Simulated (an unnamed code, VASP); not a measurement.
## NaCl in two plane-wave programs

One calculation is typed for both programs; each brings its own data sets and cutoff. How far apart do they land? The cell comes out of the VASP series on this material, whose earlier steps may have relaxed, scaled or displaced it; both programs get it as it stands.

Program: the unnamed code. Level of theory: plane waves, with VASP 6.6.1 beside it; band structure at HSE06. Results are calculated unless marked as measured.

**1. Set-up**

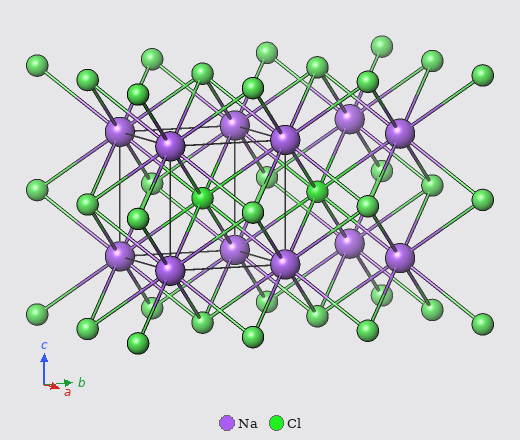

The starting structure, seen slightly off an axis (sodium purple, chlorine green). 1×2×1 cells are drawn. Some periodic images of atoms are drawn too.

**2. The unnamed code: band structure, HSE06**

The unnamed code runs on its default PAW (the set named soft_2) files.

The same path points are solved in both programs, so levels can be compared one by one.

input.yaml reads:

```yaml
crystal:
  lattice:
    - [3.50219, 0.0, 0.0]
    - [0.0, 3.50219, 0.0]
    - [0.0, 0.0, 3.50219]
  atoms:
    - { symbol: Na, position: [0.0, 0.0, 0.0] }
    - { symbol: Cl, position: [0.5, 0.5, 0.5] }
hamiltonian:
  xc: { exchange: pbe, correlation: pbe, exx: { coeff: 0.25, omega: 0.2 } }
  pseudopotentials: { kind: paw }
kpoints:
  mp_grid: { grid: [4, 4, 4] }
  band_path:
    path:
      - [0.0, 0.0, 0.0]
      - [0.0, 0.28571, 0.0]
      - [0.0, 0.5, 0.0]
      - [0.28571, 0.5, 0.0]
      - [0.5, 0.5, 0.0]
      - [0.42857, 0.42857, 0.0]
      - [0.14286, 0.14286, 0.0]
      - [0.07143, 0.07143, 0.07143]
      - [0.35714, 0.35714, 0.35714]
      - [0.35714, 0.5, 0.35714]
      - [0.07143, 0.5, 0.07143]
      - [0.5, 0.5, 0.14286]
      - [0.5, 0.5, 0.5]
    npoints: 1
scf:
  occupations: { method: gaussian, width: 0.02 }
  n_extra_bands: 7
output:
  forces: true
  stress: true
  eigenvalues: true
  write_density: true
  write_potential: true
  elf: true
  volumetric_format: npy
```

Command:

```bash
$ dft run input.yaml --threads 4 --pin off --max-ram 9216MiB --backend cpu --events-out ev --progress --plain --runs-dir out
```

Numbers of over 12 decimals in the logs are rounded to 6 here.

The log of the run:

```text
Warning: output.stress: scf.convergence.dr2_threshold = 1e-7 eV (the SCF's general default) is looser than the 2e-10 eV advised for a printed stress (1e-10 eV for each atom of the cell: 2). What an SCF threshold leaves in a stress goes as its square root, and in the free energy as the threshold itself, and one threshold admits the most on a small cell: [figures from the program's tests cut] Set scf.convergence.dr2_threshold to 2e-10 eV or tighter. The threshold is an SCF's pass mark: one that does not reach it within its budget of iterations ends unconverged, or closes short of it on a stop that the run arms, and scf.convergence.dr2_threshold's page says what that costs each kind of run
Warning: output.stress: scf.exx.energy_threshold = 1e-6 eV is looser than the 2e-8 eV advised for a stress under a hybrid functional (1e-8 eV for each atom of the cell: 2). Every SCF of the exchange loop can meet its threshold on dr2 while the loop round them stops early: no threshold on dr2 bounds what that leaves in the stress. Set scf.exx.energy_threshold to 2e-8 eV or tighter. The threshold is the loop's pass mark: a loop that does not reach it within its budget of cycles ends unconverged, and scf.exx.energy_threshold's page has the law
scf.n_extra_bands = 7 over 8 filled bands (N_el = 16.0): the run solves 15 bands
Engine: dft, aarch64-unknown-linux-gnu
Pseudopotentials: kind: paw
Pseudopotential: Na, paw, valence charge 9, recommended cutoff 420 eV (normal), Na.paw
Pseudopotential: Cl, paw, valence charge 7, recommended cutoff 420 eV (normal), Cl.paw
Functional definition: unnamed
  parameter a_1 = 0.25
  parameter omega_1 = 0.2/angstrom
  exchange = pbe_x + (-a_1)*pbe_x_sr(omega_1) + a_1*exact_x_sr(omega_1)
  correlation = pbe_c
Crystal: 2 atoms, lattice volume = 42.956 Å³
Basis set: ecut = 420 eV, 847 PW (Γ), exchange–correlation on 48×48×48 points (8 copies of the dense FFT grid, shifted against one another)
Bands: 15, of which v1, the nominal top of the filled ones, is band 8 counted from 1 (7 counted from 0)
Symmetry: 48 space group operations
Space group: Pm-3m (ITA 221), of the structure as read, at distance tolerance 3.5e-5 Å
k-points: 10 of 64
Non-local potential: Na, projectors of the file, l = 0: 3, l = 1: 2, l = 2: 1
Non-local potential: Cl, projectors of the file, l = 0: 2, l = 1: 2, l = 2: 2
PAW form: soft (Blöchl's): semilocal exchange-correlation on the pseudo side does not see the compensation charge
PAW frozen core: Na, regenerated for the run's functional, and the local potential with it (the file was generated under x = pbe(κ = 0.804, μ = 0.219515), c = pbe(β = 0.066725))
PAW frozen core: Cl, regenerated for the run's functional, and the local potential with it (the file was generated under x = pbe(κ = 0.804, μ = 0.219515), c = pbe(β = 0.066725))
PAW one-centre angular grid: Na, 110 points (default); XC on 96 Gauss nodes
PAW one-centre angular grid: Cl, 110 points (default); XC on 64 Gauss nodes
Initial density: superposition of atomic densities (neutral atoms: chi_scale 0, normalization atom), corrected by the library's trained network
Initial wavefunctions: pseudopotential atomic-orbital guess
Functional: x = pbe(κ = 0.804, μ = 0.219515), c = pbe(β = 0.066725), warm-up for x = pbe(κ = 0.804, μ = 0.219515) + 0.25 (exact − pbe) at short range (hse, ω = 0.2 Å⁻¹), c = pbe(β = 0.066725)
SCF iter   1: F=—  HF=-2569.235219 eV  |F-HF|=—  |Δ(HF+E_count)|=         —  Δρ=6.67e-4  dr2=2.20e-4  ethr=1.77e-3  ⟨swp⟩=3.2  Hψ=1046  notcnv=0
preconditioner: auto → none  [insulator: Δε(μ)=3.952 eV  Ē_g=15.587 eV  σ=0.020 eV  W_gap=1.00  n_scr=6 (ndim 8)  ℏωp=16.0 eV  f_vac=0.013  D(μ)=0.00/eV (n_scr^D=0)]
iter 2 solved again at ethr=4.61e-8 eV; its pass at ethr=1.37e-6 eV (dr2=7.37e-6 eV) is discarded
SCF iter   2: F=-2569.235162 eV  HF=-2569.235151 eV  |F-HF|=1.08e-5  |Δ(HF+E_count)|=   6.82e-5  Δρ=1.29e-4  dr2=7.36e-6  ethr=4.61e-8  ⟨swp⟩=2.2  Hψ=564  notcnv=0  defer=2
SCF 1 stopped early in 2 iterations: F = -2569.235162 eV  dr2 = 7.36e-6
  greatest PAW one-centre occupation: 0.999 electrons in one spin orbital (limit 2), on the Na atom at site 0 (counted from 0), in its partial waves of l = 0
Initial density: handed on by an earlier stage of this run
Initial wavefunctions: those handed on with the density
Functional: x = pbe(κ = 0.804, μ = 0.219515) + 0.25 (exact − pbe) at short range (hse, ω = 0.2 Å⁻¹), c = pbe(β = 0.066725)
Exchange kernel: α = 0.2500, screened, ω = 0.2000 Å⁻¹, Wigner–Seitz truncation, v(0) = 1090.7695 eV·Å³, q-mesh 4×4×4, nearest image of the exchange supercell L = 14.01 Å, pair-density grid 18×18×18, without the augmentation charges, whose exchange is taken in its separable form by FFT convolution over the k-point mesh (sized by the pseudopotential files, 24×24×24 at the most), smooth part of the exact exchange by density-matrix convolution
Frozen-core exchange: fock
SCF iter   1: F=—  HF=-2570.172095 eV  |F-HF|=—  |Δ(HF+E_count)|=         —  Δρ=5.03e-3  dr2=6.42e-3  ethr=4.60e-7  ⟨swp⟩=6.5  Hψ=701  notcnv=0
preconditioner: auto → none  [insulator: Δε(μ)=5.288 eV  Ē_g=17.553 eV  σ=0.020 eV  W_gap=1.00  n_scr=6 (ndim 8)  ℏωp=16.0 eV  f_vac=0.013  D(μ)=0.00/eV (n_scr^D=0)]
SCF iter   2: F=—  HF=-2570.169021 eV  |F-HF|=—  |Δ(HF+E_count)|=   3.07e-3  Δρ=1.47e-3  dr2=8.02e-4  ethr=4.60e-7  ⟨swp⟩=4.0  Hψ=399  notcnv=0
SCF iter   3: F=—  HF=-2570.170906 eV  |F-HF|=—  |Δ(HF+E_count)|=   1.88e-3  Δρ=6.98e-4  dr2=1.56e-4  ethr=4.60e-7  ⟨swp⟩=3.0  Hψ=344  notcnv=0
SCF iter   4: F=—  HF=-2570.170869 eV  |F-HF|=—  |Δ(HF+E_count)|=   3.76e-5  Δρ=1.34e-4  dr2=6.84e-6  ethr=4.60e-7  ⟨swp⟩=3.0  Hψ=299  notcnv=0
SCF iter   5: F=-2570.170870 eV  HF=-2570.170870 eV  |F-HF|=2.19e-7  |Δ(HF+E_count)|=   9.57e-7  Δρ=1.19e-5  dr2=1.04e-6  ethr=3.66e-8  ⟨swp⟩=2.5  Hψ=243  notcnv=0
SCF 2 stopped early in 5 iterations: F = -2570.170870 eV  dr2 = 1.04e-6
hybrid outer 1: dexx = +2.024e-3 eV, tail = 7.65e-6 eV
Exchange kernel: α = 0.2500, screened, ω = 0.2000 Å⁻¹, Wigner–Seitz truncation, v(0) = 1090.7695 eV·Å³, q-mesh 4×4×4, nearest image of the exchange supercell L = 14.01 Å, pair-density grid 18×18×18, without the augmentation charges, whose exchange is taken in its separable form by FFT convolution over the k-point mesh (sized by the pseudopotential files, 24×24×24 at the most), smooth part of the exact exchange by density-matrix convolution
Frozen-core exchange: fock
SCF iter   1: F=—  HF=-2570.170811 eV  |F-HF|=—  |Δ(HF+E_count)|=         —  Δρ=4.34e-5  dr2=4.61e-7  ethr=2.39e-7  ⟨swp⟩=4.4  Hψ=391  notcnv=0
preconditioner: auto → none  [insulator: Δε(μ)=5.318 eV  Ē_g=17.552 eV  σ=0.020 eV  W_gap=1.00  n_scr=6 (ndim 8)  ℏωp=16.0 eV  f_vac=0.019  D(μ)=0.00/eV (n_scr^D=0)]
SCF iter   2: F=—  HF=-2570.170811 eV  |F-HF|=—  |Δ(HF+E_count)|=   1.89e-7  Δρ=4.82e-6  dr2=1.17e-8  ethr=2.58e-9  ⟨swp⟩=3.0  Hψ=284  notcnv=0
SCF iter   3: F=-2570.170811 eV  HF=-2570.170811 eV  |F-HF|=2.78e-10  |Δ(HF+E_count)|=   8.86e-8  Δρ=3.18e-6  dr2=2.61e-9  ethr=2.63e-11  ⟨swp⟩=4.2  Hψ=412  notcnv=0  defer=1
SCF 3 converged in 3 iterations: F = -2570.170811 eV  dr2 = 2.61e-9
  Residual-converged pass: ⟨swp⟩=2.0  Hψ=206  notcnv=0  max |occ|·‖R‖ = 2.2e-6 eV (tolerance 2.4e-6 eV)  dr2=2.61e-9  dr2_onsite=7.22e-10  max |Δocc| = 0.0e0
hybrid outer 2: dexx = +8.282e-8 eV, tail = 8.01e-9 eV, Δε = 3.19e-3 eV (about 1.49e-4 eV left of the loop's levels)
NSCF: frozen V_eff on 13 k-points
hybrid SCF converged: 2 outer / 8 inner (+2 warm-up), last move |dexx| = 8.28e-8 eV, tail = 8.01e-9 eV
Stability not checked: this state was not tested for a lower state beside it, because the functional holds exact exchange (a hybrid, or Hartree-Fock), whose exchange loop this test does not read (fock_operator; see scf.lower_state_search)
Free energy (F): -2570.170811 eV
Frozen-core exchange: fock
Harris-Foulkes:  -2570.170811 eV  (|F-HF|=2.78e-10)
Internal energy: -2570.170811 eV  (E = F + TS)
E sigma→0 (E₀):  -2570.170811 eV
Fermi energy:    4.071568 eV
--- Per-component energies (eV) ---
  E_band       = -267.530959
  E_kinetic    = 283.178725
  E_local      = -1476.262458  (includes V_loc(G=0)·N_el)
  E_nonlocal   = 143.480075
  E_hartree    = 516.024873
  E_xc         = -118.021392
  E_vxc        = -138.113659  (∫ρ·V_xc dr)
  E_exx        = -58.609371  (= α·E_x^exact, valence–valence)
  E_paw        = -893.808231  (= ΣΔE_a)
  E_vpaw       = 5.353584  (= ΣTr[D̂ρ^β])
  E_aug_tail   = 0.000061  (compensation charges beyond the density's cutoff)
  E_ewald      = -966.007972
  E_core_change = -0.145122  (= ΣΔE_core)
  E_smearing   = -0.000000  (= −TS)
  E_closure    = 0.000000  (closes the sum)
  Σ components = -2570.170811   (vs F -2570.170811, Δ=0.00e0)
--- Forces (eV/Å), atoms counted from 1 ---
  atom   1  Na    -0.00000000     0.00000000    -0.00000000
  atom   2  Cl     0.00000000    -0.00000000     0.00000000
  max |Σ_I F_I| component: 9.20e-31 eV/Å
--- Stress (GPa, compression-positive) ---
       -0.363919       0.000000       0.000000
        0.000000      -0.363919       0.000000
        0.000000       0.000000      -0.363919
  P = ⅓ Tr σ = -0.3639 GPa (-3.639 kbar)
--- Band table (eV; the first three rows and the last of 10) ---
  k-point 0: bands = [... 4 lower, -13.2126, 0.8807, 0.8807, 0.8807, 6.7306, 11.3192, 11.3192, 18.8324, ... 3 higher]
  k-point 1: bands = [... 4 lower, -13.0284, -0.6075, 1.0047, 1.0047, 8.1135, 12.0125, 12.2336, 15.9746, ... 3 higher]
  k-point 2: bands = [... 4 lower, -12.8294, -1.7237, 1.1351, 1.1351, 9.7090, 11.5423, 13.3238, 14.7409, ... 3 higher]
  k-point 9: bands = [... 4 lower, -12.2430, -0.5838, -0.5838, -0.5838, 9.8551, 9.8551, 9.8551, 14.7527, ... 3 higher]
```

The job ended after 11 s (4 threads of Arm Neoverse V1, shared host; peak memory 0.54 GiB).

**3. VASP: band structure, HSE06**

The same cell, functional, mesh and smearing now go to VASP, with its own data sets and cutoff.

Lines of VASP's logs that name or quote its potential files are left out.

INCAR reads:

```
SYSTEM = NaCl
PREC = Accurate
ENCUT = 400
EDIFF = 1E-06
NELM = 100
ISMEAR = 0
SIGMA = 0.02
LREAL = .FALSE.
ALGO = Normal
LHFCALC = .TRUE.
AEXX = 0.25
GGA = PE
HFSCREEN = 0.2
LASPH = .TRUE.
NBANDS = 13
PRECFOCK = Fast
LORBIT = 11
LWAVE = .FALSE.
LCHARG = .FALSE.
KPAR = 4
ISIF = 2
```

POSCAR reads:

```
NaCl
1.0
    3.5021900000      0.0000000000      0.0000000000
    0.0000000000      3.5021900000      0.0000000000
    0.0000000000      0.0000000000      3.5021900000
Na Cl
1 1
Direct
    0.0000000000      0.0000000000      0.0000000000
    0.5000000000      0.5000000000      0.5000000000
```

KPOINTS reads:

```
Automatic mesh
0
Gamma
4 4 4
0 0 0
```

KPOINTS_OPT reads:

```
Line mode
8
Line-mode
Reciprocal
  0.00000000   0.00000000   0.00000000 GAMMA
  0.00000000   0.50000000   0.00000000 X

  0.00000000   0.50000000   0.00000000 X
  0.50000000   0.50000000   0.00000000 M

  0.50000000   0.50000000   0.00000000 M
  0.00000000   0.00000000   0.00000000 GAMMA

  0.00000000   0.00000000   0.00000000 GAMMA
  0.50000000   0.50000000   0.50000000 R

  0.50000000   0.50000000   0.50000000 R
  0.00000000   0.50000000   0.00000000 X

  0.50000000   0.50000000   0.00000000 M
  0.50000000   0.50000000   0.50000000 R
```

The projector-augmented-wave data sets are Na_pv and Cl (PBE family, release 64).

Command:

```bash
$ mpirun -np 4 vasp_std
```

The log of the run:

```text
[banner, memory and clock lines left out]
running    4 mpi-ranks, on    1 nodes
 distrk:  each k-point on    1 cores,    4 groups
 distr:  one band on    1 cores,    1 groups

 POSCAR found type information on POSCAR NaCl
 POSCAR found :  2 types and       2 ions
 LDA part: xc-table for (Slater+PW92), standard interpolation
 found WAVECAR, reading the header
 POSCAR, INCAR and KPOINTS ok, starting setup
 FFT: planning ... GRIDC
 FFT: planning ... GRID_SOFT
 FFT: planning ... GRID
 reading WAVECAR
 the WAVECAR file was read successfully
 initial charge from wavefunction
 entering main loop
       N       E                     dE             d eps       ncg     rms          rms(c)
DAV:   1    -0.756622987301E+01   -0.75662E+01   -0.15014E-01   260   0.331E+00    0.451E-01
DAV:   2    -0.756722946483E+01   -0.99959E-03   -0.79882E-03   270   0.109E+00    0.328E-01
DAV:   3    -0.756695433712E+01    0.27513E-03   -0.63050E-04   320   0.351E-01    0.197E-01
DAV:   4    -0.756691280598E+01    0.41531E-04   -0.90274E-05   320   0.126E-01    0.119E-01
DAV:   5    -0.756690570962E+01    0.70964E-05   -0.15142E-05   280   0.468E-02    0.702E-02
DAV:   6    -0.756690435308E+01    0.13565E-05   -0.34505E-06   280   0.204E-02    0.408E-02
DAV:   7    -0.756690415588E+01    0.19721E-06   -0.12984E-06   275   0.117E-02
   1 F= -.75669042E+01 E0= -.75669042E+01  d E =-.101646E-19
 Start KPOINTS_OPT (optional k-point list driver)
k-point batch [1-10\48]
       N       E                     dE             ncg
DAV:   1    -0.705464631864E+03   -0.28068E+04      260
DAV:   2    -0.178475017646E+04   -0.10793E+04      270
DAV:   3    -0.187024943341E+04   -0.85499E+02      310
DAV:   4    -0.187223873700E+04   -0.19893E+01      300
DAV:   5    -0.187227776914E+04   -0.39032E-01      335
DAV:   6    -0.187227908366E+04   -0.13145E-02      325
DAV:   7    -0.187227914001E+04   -0.56351E-04      331
DAV:   8    -0.187227914221E+04   -0.21993E-05      291
DAV:   9    -0.187227914230E+04   -0.95667E-07      215
[...]
k-point batch [41-48\48]
       N       E                     dE             ncg
DAV:   1    -0.689929644531E+02   -0.45582E+04      218
DAV:   2    -0.895459532053E+03   -0.82647E+03      243
DAV:   3    -0.955805957976E+03   -0.60346E+02      243
DAV:   4    -0.957201259848E+03   -0.13953E+01      253
DAV:   5    -0.957226302968E+03   -0.25043E-01      263
DAV:   6    -0.957227146941E+03   -0.84397E-03      268
DAV:   7    -0.957227183597E+03   -0.36655E-04      271
DAV:   8    -0.957227185127E+03   -0.15308E-05      237
DAV:   9    -0.957227185205E+03   -0.77944E-07      179
```

(Continued in part 2 of 2.)

[Lines on the potential files, build, host, timing and source positions are cut from VASP's logs without a mark.]

[Logs are printed without paths, hosts, clocks, repeated set-up lines and the standing remarks that a program may print on its own settings, such as how far it seeks lower states.]

[Hosts, paths, dates, database ids (printed as entryN), source tags and the programs' standing remarks are cut or masked in the printed files.]
